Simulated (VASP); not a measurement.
# Electronic density of states of MoSi₂

MoSi₂ in the tetragonal space group I4/mmm, with a = 3.192 Å and c = 7.824 Å. Computed with PBEsol in VASP (a plane-wave cutoff of 450 eV and 26 × 26 × 26 k-points). The cell was relaxed with PBEsol. Zero is the Fermi level.

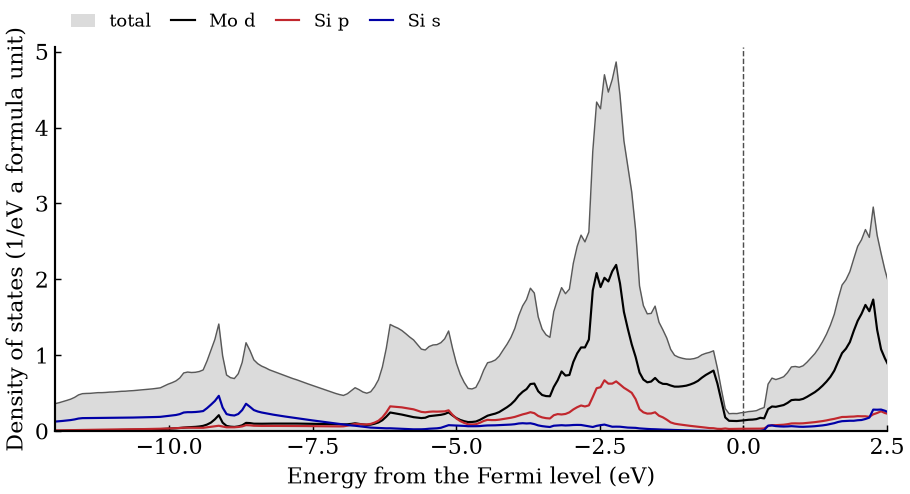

At the Fermi level there are 0.24 states per eV and formula unit; within 0.3 eV of it the states are mostly Mo d (about 60 %). The Fermi level lies in a dip, since the 2 eV below it average 1.1. Free of electron–phonon enhancement, the electronic heat capacity that goes with it has γ = 0.58 mJ/(mol K²). The curves by orbital and the shares of the total count only what lies inside spheres round the atoms; the rest lies between them. The run leaves out spin–orbit coupling, which splits some of these states by up to a few tenths of an eV. MoSi₂ is reported in other crystal structures too.

Cost of the run (VASP, SCF and DOS, PBEsol, Si2Mo, 3 atoms, k-mesh 26×26×26, cutoff 450 eV): 15 min of wall time on 2 MPI ranks of Intel Xeon Platinum 8259CL at 2.50GHz (Skylake/Cascade Lake), shared host.
